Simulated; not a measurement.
# CNO radical: geometry and frequencies at several levels

Aim: geometry and frequencies at several levels, for CNO radical, with the cost of each level. Spin multiplicity 2.

Computed with an electronic-structure code (the levels named in each step, unless a step's input says otherwise).

**Measured values to compare with.**

From NIST CCCBDB Release 22 (SRD 101), experimental dipoles, for the gas of CNO: dipole moment 0.64 D.

How close the calculation comes is told below.

### Step 1. The starting structure

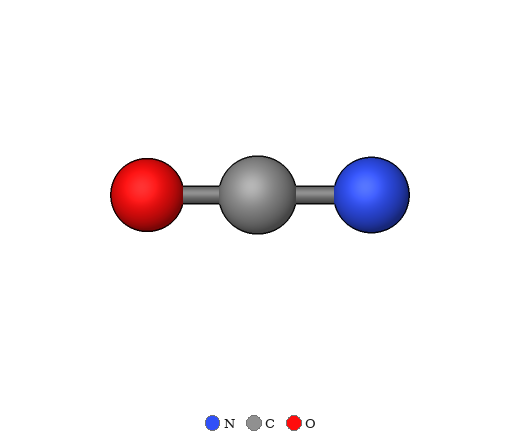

Start, viewed from a chosen angle; nitrogen blue, carbon grey, oxygen red.

As a file:

```xyz
3

N     0.0000    0.0000   -1.1862
C     0.0000    0.0000    0.0120
O     0.0000    0.0000    1.1742
```

### Step 2. A rough first relaxation, PBE-D4/def2-SVP

File input.yaml:

```yaml
crystal:
  periodic: [false, false, false]
  atoms:
    - { symbol: "N", position_ang: [0.0, 0.0, -1.18622] }
    - { symbol: C, position_ang: [0.0, 0.0, 0.01203] }
    - { symbol: O, position_ang: [0.0, 0.0, 1.17419] }
magnetization:
  spin_polarized: true
  initial_magnetization: 1
basis:
  gaussian: { orbitals: def2-SVP }
hamiltonian:
  xc: pbe
  dispersion: d4
relax:
  f_tol: 0.03
  max_steps: 200
```

The run is started by

```bash
$ dft run input.yaml --threads 1 --pin off --max-ram 2560MiB --backend cpu --events-out ev --progress --plain --runs-dir out
```

The log of the run, shortened:

```text
Warning: RAYON_NUM_THREADS=1 ignored (pool sized by the plan → 1); use --threads N
[...]
Functional definition: PBE
[...]
473 factors; their error is unknown
[...]
mean field -4563.19884127 eV, -167.6944643696 hartree, gradient 4.9e-5 eV, S^2 0.755162; 3 other end points of the search recorded, 0 dependent functions left out
[...]
reference -4563.19885518 eV, -167.6944648806 hartree; 11, 10 occupied and 31, 32 virtual orbitals, 473 factors
relax step   1: F+E_penalty+E_count = -4563.22816268 eV  Δ(F+E_penalty+E_count) = +0.000e0 eV  max|allowed force component| = 3.572e0 eV/Å  Δτ_max = 0.0000 Å  (51 SCF iters, accepted)
[...]
relax step   3: F+E_penalty+E_count = -4563.34297773 eV  Δ(F+E_penalty+E_count) = -1.545e-3 eV  max|allowed force component| = 6.562e-2 eV/Å  Δτ_max = 0.0041 Å  (33 SCF iters, accepted)
[...]
relax step   4: F+E_penalty+E_count = -4563.34300183 eV  Δ(F+E_penalty+E_count) = -2.410e-5 eV  max|allowed force component| = 1.540e-2 eV/Å  Δτ_max = 0.0005 Å  (22 SCF iters, accepted)
473 factors; their error is unknown
[...]
mean field -4563.31384203 eV, -167.6986905694 hartree, gradient 6.2e-5 eV, S^2 0.755858; 4 other end points of the search recorded, 0 dependent functions left out
[...]
reference -4563.31385607 eV, -167.6986910854 hartree; 11, 10 occupied and 31, 32 virtual orbitals, 473 factors
Total energy: -4563.34301587 eV, -167.6997626884 hartree
Atom 0 at    -0.000000    -0.000000    -1.222295 Å, force     0.000000    -0.000000    -0.005427 eV/Å
Atom 1 at     0.000000     0.000000     0.014901 Å, force    -0.000000     0.000000     0.015399 eV/Å
Atom 2 at     0.000000    -0.000000     1.207393 Å, force     0.000000     0.000000    -0.009973 eV/Å
Dipole moment:     0.000000     0.000000     0.159104 e Å
```

Wall time 1.9 s (1 thread of AMD EPYC 9R45 (Zen 5), shared host); peak memory 0.13 GiB.

Step by step:

```csv
step,energy from step 1 (eV),largest force component (eV/Å)
1,0.0000,3.5719
2,-0.1133,0.4481
3,-0.1148,0.0656
4,-0.1148,0.0154
```

Step 1 is the start.

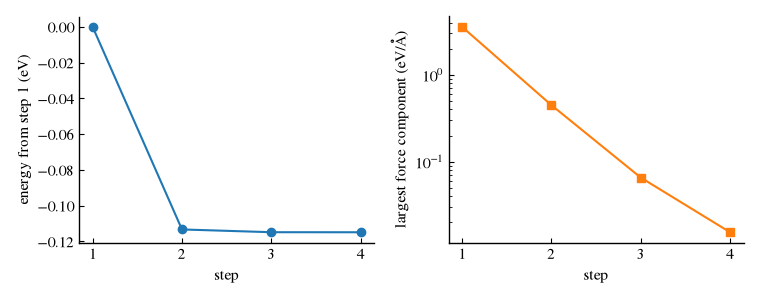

Energy and largest force along the relaxation.

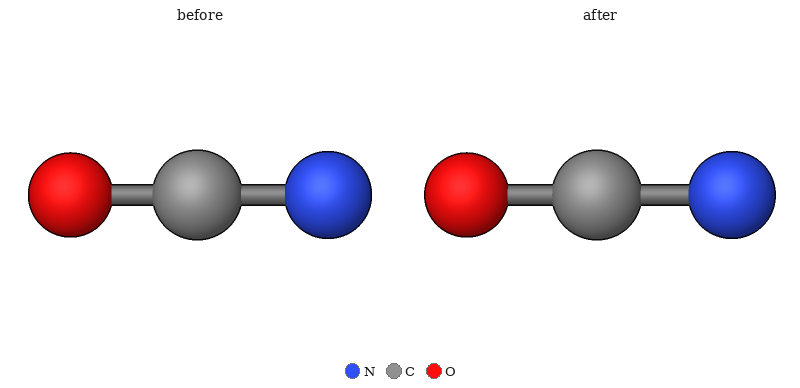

Before and after, at one scale.

Before: Bond lengths: N1–C2 1.198 Å, C2–O3 1.162 Å. Angles: N1–C2–O3 180.0°.

After: Bond lengths: N1–C2 1.237 Å, C2–O3 1.192 Å. Angles: N1–C2–O3 180.0°.

### Step 3. Relaxation, HF/STO-3G

File input.yaml:

```yaml
crystal:
  periodic: [false, false, false]
  atoms:
    - { symbol: "N", position_ang: [0.0, 0.0, -1.22229462] }
    - { symbol: C, position_ang: [0.0, 0.0, 0.01490116] }
    - { symbol: O, position_ang: [0.0, 0.0, 1.20739347] }
magnetization:
  spin_polarized: true
  initial_magnetization: 1
basis:
  gaussian: { orbitals: STO-3G }
hamiltonian:
  xc: hf
relax:
  f_tol: 0.002
  max_steps: 150
```

The run is started by

```bash
$ dft run input.yaml --threads 1 --pin off --max-ram 2560MiB --backend cpu --events-out ev --progress --plain --runs-dir out
```

The log of the run, shortened:

```text
Warning: RAYON_NUM_THREADS=1 ignored (pool sized by the plan → 1); use --threads N
[...]
Functional definition: HF
[...]
221 factors; integrals over basis functions are off by at most 3.8e-6 eV
[...]
mean field -4487.74039833 eV, -164.9214177388 hartree, gradient 1.2e-5 eV, S^2 1.069531; 1 other end points of the search recorded, 0 dependent functions left out
[...]
reference -4487.74039833 eV, -164.9214177388 hartree; 11, 10 occupied and 4, 5 virtual orbitals, 221 factors
relax step   1: F+E_penalty+E_count = -4487.74039833 eV  Δ(F+E_penalty+E_count) = +0.000e0 eV  max|allowed force component| = 6.620e0 eV/Å  Δτ_max = 0.0000 Å  (71 SCF iters, accepted)
[...]
relax step   4: F+E_penalty+E_count = -4488.08485581 eV  Δ(F+E_penalty+E_count) = -3.870e-3 eV  max|allowed force component| = 3.343e-2 eV/Å  Δτ_max = 0.0061 Å  (38 SCF iters, accepted)
[...]
relax step   5: F+E_penalty+E_count = -4488.08487244 eV  Δ(F+E_penalty+E_count) = -1.663e-5 eV  max|allowed force component| = 5.819e-4 eV/Å  Δτ_max = 0.0006 Å  (41 SCF iters, accepted)
221 factors; integrals over basis functions are off by at most 4.5e-6 eV
[...]
mean field -4488.08487244 eV, -164.9340769291 hartree, gradient 2.4e-5 eV, S^2 1.173947; 2 other end points of the search recorded, 0 dependent functions left out
[...]
reference -4488.08487244 eV, -164.9340769291 hartree; 11, 10 occupied and 4, 5 virtual orbitals, 221 factors
Total energy: -4488.08487244 eV, -164.9340769291 hartree
Atom 0 at     0.000000    -0.000000    -1.247863 Å, force     0.000000     0.000000     0.000582 eV/Å
Atom 1 at    -0.000000    -0.000000    -0.030412 Å, force    -0.000000    -0.000000    -0.000440 eV/Å
Atom 2 at     0.000000     0.000000     1.278275 Å, force     0.000000    -0.000000    -0.000142 eV/Å
Dipole moment:    -0.000000    -0.000000     0.252426 e Å
```

It took 0.5 s on 1 thread of AMD EPYC 9R45 (Zen 5), shared host; peak memory 0.1 GiB.

Step by step:

```csv
step,E - E(step 1) (eV),largest force component (eV/Å)
1,0.0000,6.6199
2,-0.2735,3.1407
3,-0.3406,0.7895
4,-0.3445,0.0334
5,-0.3445,0.0006
```

Step 1 is the start.

Before: Bond lengths: N1–C2 1.237 Å, C2–O3 1.192 Å. Angles: N1–C2–O3 180.0°.

After: Bond lengths: N1–C2 1.217 Å, C2–O3 1.309 Å. Angles: N1–C2–O3 180.0°.

### Step 4. Frequencies, HF/STO-3G

File input.yaml:

```yaml
crystal:
  periodic: [false, false, false]
  atoms:
    - { symbol: "N", position_ang: [0.0, 0.0, -1.24786346] }
    - { symbol: C, position_ang: [0.0, 0.0, -0.03041154] }
    - { symbol: O, position_ang: [0.0, 0.0, 1.27827501] }
magnetization:
  spin_polarized: true
  initial_magnetization: 1
basis:
  gaussian: { orbitals: STO-3G }
hamiltonian:
  xc: hf
phonons: {}
```

The run is started by

```bash
$ dft run input.yaml --threads 1 --pin off --max-ram 2560MiB --backend cpu --events-out ev --progress --plain --runs-dir out
```

The log of the run, shortened:

```text
Warning: RAYON_NUM_THREADS=1 ignored (pool sized by the plan → 1); use --threads N
[...]
[... 1 set-up line as earlier in the session ...]
[...]
220 factors; integrals over basis functions are off by at most 7.9e-6 eV
[...]
mean field -4488.08486645 eV, -164.9340767087 hartree, gradient 2.4e-5 eV, S^2 1.173950; 1 other end points of the search recorded, 0 dependent functions left out
[...]
reference -4488.08486645 eV, -164.9340767087 hartree; 11, 10 occupied and 4, 5 virtual orbitals, 220 factors
[...]
220 factors; integrals over basis functions are off by at most 7.9e-6 eV
[...]
mean field -4488.08486328 eV, -164.9340765922 hartree, gradient 4.7e-6 eV, S^2 1.173959; 0 other end points of the search recorded, 0 dependent functions left out
[...]
reference -4488.08486328 eV, -164.9340765922 hartree; 11, 10 occupied and 4, 5 virtual orbitals, 220 factors
[...]
220 factors; integrals over basis functions are off by at most 7.9e-6 eV
[...]
mean field -4488.08473421 eV, -164.9340718492 hartree, gradient 4.8e-6 eV, S^2 1.176429; 0 other end points of the search recorded, 0 dependent functions left out
[...]
reference -4488.08473421 eV, -164.9340718492 hartree; 11, 10 occupied and 4, 5 virtual orbitals, 220 factors
[...]
220 factors; integrals over basis functions are off by at most 8.0e-6 eV
mean field -4488.08473365 eV, -164.9340718287 hartree, gradient 4.6e-6 eV, S^2 1.171438; 0 other end points of the search recorded, 0 dependent functions left out
[...]
reference -4488.08473365 eV, -164.9340718287 hartree; 11, 10 occupied and 4, 5 virtual orbitals, 220 factors
Total energy: -4488.08486645 eV, -164.9340767087 hartree
Atom 0 at     0.000000     0.000000    -1.247863 Å, force     0.000000    -0.000000     0.000551 eV/Å
Atom 1 at     0.000000     0.000000    -0.030412 Å, force    -0.000000     0.000000    -0.000438 eV/Å
Atom 2 at     0.000000     0.000000     1.278275 Å, force     0.000000    -0.000000    -0.000113 eV/Å
Dipole moment:     0.000000     0.000000     0.252425 e Å
Vibrations: 346.70 366.86 1007.86 1710.39 cm⁻¹, zero-point energy 0.212744 eV
```

Run time: 0.9 s. Hardware: 1 thread of AMD EPYC 9R45 (Zen 5), shared host; peak memory 0.084 GiB.

Harmonic frequencies (cm⁻¹; negative: imaginary): 347, 367, 1008, 1710.

### Step 5. Relaxation, HF/6-31G*

File input.yaml:

```yaml
crystal:
  periodic: [false, false, false]
  atoms:
    - { symbol: "N", position_ang: [0.0, 0.0, -1.22229462] }
    - { symbol: C, position_ang: [0.0, 0.0, 0.01490116] }
    - { symbol: O, position_ang: [0.0, 0.0, 1.20739347] }
magnetization:
  spin_polarized: true
  initial_magnetization: 1
basis:
  gaussian: { orbitals: "6-31G*" }
hamiltonian:
  xc: hf
relax:
  f_tol: 0.002
  max_steps: 150
```

The run is started by

```bash
$ dft run input.yaml --threads 1 --pin off --max-ram 2560MiB --backend cpu --events-out ev --progress --plain --runs-dir out
```

The log of the run, shortened:

```text
Warning: RAYON_NUM_THREADS=1 ignored (pool sized by the plan → 1); use --threads N
[...]
[... 1 set-up line as earlier in the session ...]
[...]
452 factors; integrals over basis functions are off by at most 1.2e-4 eV
[...]
mean field -4547.72340900 eV, -167.1257527233 hartree, gradient 1.5e-5 eV, S^2 0.863911; 0 other end points of the search recorded, 0 dependent functions left out
[...]
reference -4547.72340900 eV, -167.1257527233 hartree; 11, 10 occupied and 34, 35 virtual orbitals, 452 factors
relax step   1: F+E_penalty+E_count = -4547.72340900 eV  Δ(F+E_penalty+E_count) = +0.000e0 eV  max|allowed force component| = 3.043e0 eV/Å  Δτ_max = 0.0000 Å  (60 SCF iters, accepted)
[...]
relax step   5: F+E_penalty+E_count = -4547.80833592 eV  Δ(F+E_penalty+E_count) = -1.590e-6 eV  max|allowed force component| = 1.474e-2 eV/Å  Δτ_max = 0.0003 Å  (28 SCF iters, accepted)
[...]
relax step   6: F+E_penalty+E_count = -4547.80833747 eV  Δ(F+E_penalty+E_count) = -1.547e-6 eV  max|allowed force component| = 6.080e-5 eV/Å  Δτ_max = 0.0001 Å  (26 SCF iters, accepted)
452 factors; integrals over basis functions are off by at most 1.1e-4 eV
[...]
mean field -4547.80833747 eV, -167.1288737869 hartree, gradient 2.4e-5 eV, S^2 0.833155; 1 other end points of the search recorded, 0 dependent functions left out
[...]
reference -4547.80833747 eV, -167.1288737869 hartree; 11, 10 occupied and 34, 35 virtual orbitals, 452 factors
Total energy: -4547.80833747 eV, -167.1288737869 hartree
Atom 0 at    -0.000000    -0.000000    -1.194917 Å, force     0.000000    -0.000000    -0.000004 eV/Å
Atom 1 at     0.000000     0.000000     0.017571 Å, force     0.000000     0.000000     0.000061 eV/Å
Atom 2 at     0.000000    -0.000000     1.177346 Å, force    -0.000000    -0.000000    -0.000057 eV/Å
Dipole moment:    -0.000000     0.000000     0.169658 e Å
```

It took 1.4 s on 1 thread of AMD EPYC 9R45 (Zen 5), shared host; peak memory 0.11 GiB.

Step by step:

| step | energy from step 1 (eV) | largest force component (eV/Å) |
| --- | --- | --- |
| 1 | 0.0000 | 3.0426 |
| 2 | -0.0841 | 0.3821 |
| 3 | -0.0848 | 0.1378 |
| 4 | -0.0849 | 0.0222 |
| 5 | -0.0849 | 0.0147 |
| 6 | -0.0849 | 0.0001 |

Step 1 is the start.

Before: Bond lengths: N1–C2 1.237 Å, C2–O3 1.192 Å. Angles: N1–C2–O3 180.0°.

After: Bond lengths: N1–C2 1.212 Å, C2–O3 1.160 Å. Angles: N1–C2–O3 180.0°.

### Step 6. Frequencies, HF/6-31G*

File input.yaml:

```yaml
crystal:
  periodic: [false, false, false]
  atoms:
    - { symbol: "N", position_ang: [0.0, 0.0, -1.19491659] }
    - { symbol: C, position_ang: [0.0, 0.0, 0.01757105] }
    - { symbol: O, position_ang: [0.0, 0.0, 1.17734555] }
magnetization:
  spin_polarized: true
  initial_magnetization: 1
basis:
  gaussian: { orbitals: "6-31G*" }
hamiltonian:
  xc: hf
phonons: {}
```

The run is started by

```bash
$ dft run input.yaml --threads 1 --pin off --max-ram 2560MiB --backend cpu --events-out ev --progress --plain --runs-dir out
```

The log of the run, shortened:

```text
Warning: RAYON_NUM_THREADS=1 ignored (pool sized by the plan → 1); use --threads N
[...]
[... 1 set-up line as earlier in the session ...]
[...]
450 factors; integrals over basis functions are off by at most 2.3e-4 eV
[...]
mean field -4547.80833444 eV, -167.1288736756 hartree, gradient 2.3e-5 eV, S^2 0.833155; 0 other end points of the search recorded, 0 dependent functions left out
[...]
reference -4547.80833444 eV, -167.1288736756 hartree; 11, 10 occupied and 34, 35 virtual orbitals, 450 factors
[...]
450 factors; integrals over basis functions are off by at most 2.3e-4 eV
[...]
mean field -4547.80832721 eV, -167.1288734096 hartree, gradient 9.7e-6 eV, S^2 0.833155; 0 other end points of the search recorded, 0 dependent functions left out
[...]
reference -4547.80832721 eV, -167.1288734096 hartree; 11, 10 occupied and 34, 35 virtual orbitals, 450 factors
[...]
450 factors; integrals over basis functions are off by at most 2.3e-4 eV
[...]
mean field -4547.80805834 eV, -167.1288635291 hartree, gradient 9.6e-6 eV, S^2 0.835370; 0 other end points of the search recorded, 0 dependent functions left out
[...]
reference -4547.80805834 eV, -167.1288635291 hartree; 11, 10 occupied and 34, 35 virtual orbitals, 450 factors
[...]
450 factors; integrals over basis functions are off by at most 2.3e-4 eV
mean field -4547.80805356 eV, -167.1288633532 hartree, gradient 1.7e-6 eV, S^2 0.830991; 0 other end points of the search recorded, 0 dependent functions left out
[...]
reference -4547.80805356 eV, -167.1288633532 hartree; 11, 10 occupied and 34, 35 virtual orbitals, 450 factors
Total energy: -4547.80833444 eV, -167.1288736756 hartree
Atom 0 at     0.000000     0.000000    -1.194917 Å, force    -0.000000    -0.000000     0.000007 eV/Å
Atom 1 at     0.000000     0.000000     0.017571 Å, force     0.000000     0.000000     0.000035 eV/Å
Atom 2 at     0.000000     0.000000     1.177346 Å, force    -0.000000    -0.000000    -0.000043 eV/Å
Dipole moment:     0.000000    -0.000000     0.169658 e Å
Vibrations: 554.45 630.04 1406.36 1958.47 cm⁻¹, zero-point energy 0.282022 eV
```

Wall time 2.6 s (1 thread of AMD EPYC 9R45 (Zen 5), shared host); peak memory 0.1 GiB.

Harmonic frequencies (cm⁻¹; negative: imaginary): 554, 630, 1406, 1958.

### Step 7. Relaxation, LDA/def2-SVP

File input.yaml:

```yaml
crystal:
  periodic: [false, false, false]
  atoms:
    - { symbol: "N", position_ang: [0.0, 0.0, -1.22229462] }
    - { symbol: C, position_ang: [0.0, 0.0, 0.01490116] }
    - { symbol: O, position_ang: [0.0, 0.0, 1.20739347] }
magnetization:
  spin_polarized: true
  initial_magnetization: 1
basis:
  gaussian: { orbitals: def2-SVP }
hamiltonian:
  xc: lda
relax:
  f_tol: 0.002
  max_steps: 150
```

The run is started by

```bash
$ dft run input.yaml --threads 1 --pin off --max-ram 2560MiB --backend cpu --events-out ev --progress --plain --runs-dir out
```

The log of the run, shortened:

```text
Warning: RAYON_NUM_THREADS=1 ignored (pool sized by the plan → 1); use --threads N
[...]
Functional definition: SPW92
[...]
473 factors; their error is unknown
[...]
mean field -4532.04893201 eV, -166.5497263182 hartree, gradient 2.4e-5 eV, S^2 0.753780; 2 other end points of the search recorded, 0 dependent functions left out
[...]
reference -4532.04894525 eV, -166.5497268048 hartree; 11, 10 occupied and 31, 32 virtual orbitals, 473 factors
relax step   1: F+E_penalty+E_count = -4532.04893201 eV  Δ(F+E_penalty+E_count) = +0.000e0 eV  max|allowed force component| = 7.893e-1 eV/Å  Δτ_max = 0.0000 Å  (56 SCF iters, accepted)
[...]
relax step   4: F+E_penalty+E_count = -4532.05563993 eV  Δ(F+E_penalty+E_count) = -4.068e-7 eV  max|allowed force component| = 2.446e-3 eV/Å  Δτ_max = 0.0000 Å  (20 SCF iters, accepted)
[...]
relax step   5: F+E_penalty+E_count = -4532.05563995 eV  Δ(F+E_penalty+E_count) = -2.264e-8 eV  max|allowed force component| = 1.196e-5 eV/Å  Δτ_max = 0.0000 Å  (19 SCF iters, accepted)
473 factors; their error is unknown
[...]
mean field -4532.05563995 eV, -166.5499728306 hartree, gradient 1.0e-5 eV, S^2 0.753639; 4 other end points of the search recorded, 0 dependent functions left out
[...]
reference -4532.05565317 eV, -166.5499733162 hartree; 11, 10 occupied and 31, 32 virtual orbitals, 473 factors
Total energy: -4532.05565317 eV, -166.5499733162 hartree
Atom 0 at    -0.000000    -0.000000    -1.213390 Å, force    -0.000000     0.000000    -0.000012 eV/Å
Atom 1 at     0.000000     0.000000     0.014242 Å, force     0.000000    -0.000000     0.000012 eV/Å
Atom 2 at    -0.000000    -0.000000     1.199148 Å, force    -0.000000     0.000000     0.000000 eV/Å
Dipole moment:    -0.000000    -0.000000     0.162862 e Å
```

Run time: 1.2 s. Hardware: 1 thread of AMD EPYC 9R45 (Zen 5), shared host; peak memory 0.12 GiB.

Step by step:

```csv
step,energy from step 1 (eV),largest force component (eV/Å)
1,0.0000,0.7893
2,-0.0066,0.1165
3,-0.0067,0.0103
4,-0.0067,0.0024
5,-0.0067,0.0000
```

Step 1 is the start.

Before: Bond lengths: N1–C2 1.237 Å, C2–O3 1.192 Å. Angles: N1–C2–O3 180.0°.

After: Bond lengths: N1–C2 1.228 Å, C2–O3 1.185 Å. Angles: N1–C2–O3 180.0°.

### Step 8. Frequencies, LDA/def2-SVP

File input.yaml:

```yaml
crystal:
  periodic: [false, false, false]
  atoms:
    - { symbol: "N", position_ang: [0.0, 0.0, -1.21338958] }
    - { symbol: C, position_ang: [0.0, 0.0, 0.01424194] }
    - { symbol: O, position_ang: [0.0, 0.0, 1.19914765] }
magnetization:
  spin_polarized: true
  initial_magnetization: 1
basis:
  gaussian: { orbitals: def2-SVP }
hamiltonian:
  xc: lda
phonons: {}
```

The run is started by

```bash
$ dft run input.yaml --threads 1 --pin off --max-ram 2560MiB --backend cpu --events-out ev --progress --plain --runs-dir out
```

The log of the run, shortened:

```text
Warning: RAYON_NUM_THREADS=1 ignored (pool sized by the plan → 1); use --threads N
[...]
[... 1 set-up line as earlier in the session ...]
[...]
473 factors; their error is unknown
[...]
mean field -4532.05563995 eV, -166.5499728306 hartree, gradient 1.9e-5 eV, S^2 0.753639; 4 other end points of the search recorded, 0 dependent functions left out
[...]
reference -4532.05565317 eV, -166.5499733162 hartree; 11, 10 occupied and 31, 32 virtual orbitals, 473 factors
[...]
473 factors; their error is unknown
mean field -4532.05563275 eV, -166.5499725659 hartree, gradient 1.2e-6 eV, S^2 0.753639; 0 other end points of the search recorded, 0 dependent functions left out
[...]
reference -4532.05564596 eV, -166.5499730516 hartree; 11, 10 occupied and 31, 32 virtual orbitals, 473 factors
[...]
473 factors; their error is unknown
[...]
473 factors; their error is unknown
mean field -4532.05537090 eV, -166.5499629433 hartree, gradient 1.5e-6 eV, S^2 0.753674; 0 other end points of the search recorded, 0 dependent functions left out
[...]
reference -4532.05538413 eV, -166.5499634291 hartree; 11, 10 occupied and 31, 32 virtual orbitals, 473 factors
[...]
473 factors; their error is unknown
mean field -4532.05536750 eV, -166.5499628182 hartree, gradient 1.5e-6 eV, S^2 0.753604; 0 other end points of the search recorded, 0 dependent functions left out
[...]
reference -4532.05538071 eV, -166.5499633037 hartree; 11, 10 occupied and 31, 32 virtual orbitals, 473 factors
Total energy: -4532.05565317 eV, -166.5499733162 hartree
Atom 0 at     0.000000     0.000000    -1.213390 Å, force    -0.000000     0.000000    -0.000013 eV/Å
Atom 1 at     0.000000     0.000000     0.014242 Å, force     0.000000    -0.000000     0.000012 eV/Å
Atom 2 at     0.000000     0.000000     1.199148 Å, force    -0.000000     0.000000     0.000001 eV/Å
Dipole moment:     0.000000     0.000000     0.162862 e Å
Vibrations: 464.24 550.54 1300.68 2085.72 cm⁻¹, zero-point energy 0.272838 eV
```

Wall time 2.5 s (1 thread of AMD EPYC 9R45 (Zen 5), shared host); peak memory 0.11 GiB.

Harmonic frequencies (cm⁻¹; negative: imaginary): 464, 551, 1301, 2086.

(Continued in part 2 of 2.)
